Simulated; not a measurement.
**TlPtN: a trial structure relaxed**

Where does this trial cell of TlPtN go when cell and atoms are let free?

Program: an electronic-structure code. Level of theory: DFT PBE, scalar-relativistic, plane waves, PAW. These are calculated values, not measurements.

**1. Starting point**

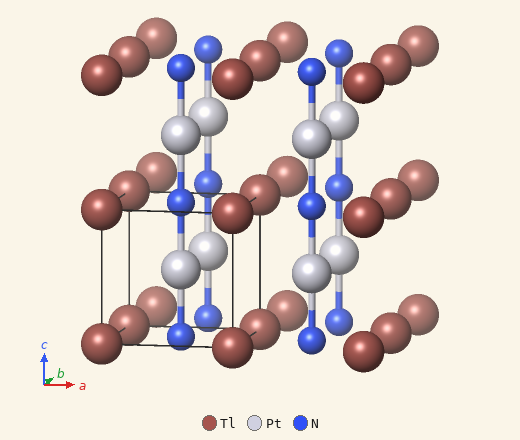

The starting structure, seen slightly off an axis (thallium brown, platinum light grey, nitrogen blue). 2×2×2 cells are drawn. Atoms on the faces are drawn again on the opposite ones.

Structure file:

```
Tl Pt N
1.0
     3.84104    0.00000    0.00000
     0.00000    3.84104    0.00000
     0.00000    0.00000    3.89614
Tl Pt N
1 1 1
Direct
  0.00000 0.00000 0.00000
  0.50000 0.50000 0.50000
  0.50000 0.50000 0.00000
```

A structure generator made this guess: species swapped into a database cell of YCoC (P4/mmm, No. 123), with Tl on the Y sites, Pt on the Co sites and N on the C sites. Its size is a rough estimate.

**2. Probe: one point on a coarse mesh**

File input.yaml:

```yaml
crystal:
  lattice:
    - [3.84103976, 0.0, 0.0]
    - [0.0, 3.84103976, 0.0]
    - [0.0, 0.0, 3.89613823]
  atoms:
    - { symbol: Tl, position: [0.0, 0.0, 0.0] }
    - { symbol: Pt, position: [0.5, 0.5, 0.5] }
    - { symbol: "N", position: [0.5, 0.5, 0.0] }
basis:
  ecutwfc: 420
kpoints:
  mp_grid: { grid: [4, 4, 4] }
hamiltonian:
  xc: pbe
scf:
  occupations: { method: gaussian, width: 0.1 }
  lower_state_search: "off"
output:
  forces: true
  stress: true
  eigenvalues: true
```

Run with:

```
$ dft run input.yaml --threads 1 --pin off --max-ram 2048MiB --backend cpu --events-out ev --progress --plain --runs-dir out
```

The log of the run, shortened:

```text
[...]
SCF converged after 7 iterations
Free energy (F): -24349.255554 eV
[...]
E sigma→0 (E₀):  -24349.245711 eV
Entropy (-TS):   -0.019687 eV (-6.562 meV/atom)
Fermi energy:    11.328056 eV
[...]
--- Forces (eV/Å), atoms counted from 1 ---
  atom   1  Tl     0.00000000     0.00000000     0.00000000
  atom   2  Pt     0.00000000     0.00000000     0.00000000
  atom   3  N      0.00000000     0.00000000     0.00000000
[...]
--- Stress (GPa, compression-positive) ---
        5.135253       0.000000       0.000000
        0.000000       5.135253       0.000000
        0.000000       0.000000     -14.937668
  P = ⅓ Tr σ = -1.5557 GPa (-15.557 kbar)
--- Band table (eV; the first three rows and the last of 18) ---
  k-point 0: bands = ["-86.7566", "-41.5635", "-40.6836", "-40.6836", "-4.3796", "0.5947", "0.6999", "0.8105", "0.8176", "0.8176", "4.8738", "8.0796", "8.3741", "8.3741", "8.8874", "8.8906", "8.8906", "9.6888", "11.3157", "15.2803", "16.5036", "17.6951"]
[...]
```

It took 1.4 s on 1 thread of Arm Neoverse V2, shared host; peak memory 0.31 GiB.

Read-out: pressure -1.6 GPa, largest force 0.00 eV/Å, gap on this mesh none (metal). The coarse relaxation is skipped.

**3. Spin check on a coarse mesh**

Changes to input.yaml since step 2:

```diff
@@ -7,3 +7,3 @@
     - { symbol: Tl, position: [0.0, 0.0, 0.0] }
-    - { symbol: Pt, position: [0.5, 0.5, 0.5] }
+    - { symbol: Pt, position: [0.5, 0.5, 0.5], spin: 1.0 }
     - { symbol: "N", position: [0.5, 0.5, 0.0] }
@@ -22 +22,4 @@
   eigenvalues: true
+  populations: true
+magnetization:
+  spin_polarized: true
```

Run with:

```
$ dft run input.yaml --threads 1 --pin off --max-ram 2048MiB --backend cpu --events-out ev --progress --plain --runs-dir out
```

The log of the run, shortened:

```text
[...]
SCF converged after 18 iterations
Magnetization: 0.5048 μB (18.2524 up, 17.7476 down)
Absolute magnetization: 0.5056 μB (∫|ρ↑−ρ↓|, with the PAW one-centre terms)
Spin contamination: 0.0030 ħ² per cell (⟨S²⟩ above its minimum at these occupations)
Per-site moments (μB) at R_I (Å): [(0.04917484668553094, 1.120360420205049), (0.10075341281351244, 0.8035785099375), (0.22297564824672741, 0.8035785099375)]
[...]
        5.844189       0.000000       0.000000
        0.000000       5.844189       0.000000
        0.000000       0.000000     -15.314512
  P = ⅓ Tr σ = -1.2087 GPa (-12.087 kbar)
--- Band table (eV; the first three rows and the last of 36) ---
[... band rows left out ...]
[...]
--- Löwdin populations: 3 sites ---
  site symbol       q [e]    m [muB]
     0     Tl     12.8970     0.0813
     1     Pt     17.4279     0.1297
     2      N      5.5868     0.2898
  spilling = 0.002452 (of n_electrons = 36.000000)
```

It took 5.5 s on 1 thread of Arm Neoverse V2, shared host; peak memory 0.32 GiB.

By site:

```
atom  moment in the atom's sphere (μB)  Löwdin electrons
 Tl1                              0.05             12.90
 Pt2                              0.10             17.43
  N3                              0.22              5.59
```

The same cell is solved with trial moments on Pt. The largest site moment that stays is 0.22 μB and the cell's total 0.50 μB. The workflow keeps spin only above 0.25 μB on a site, so the next run goes without spin, although a moment survived, so a magnetic state may lie a little lower.

(Part 1 of 3 ends here.)
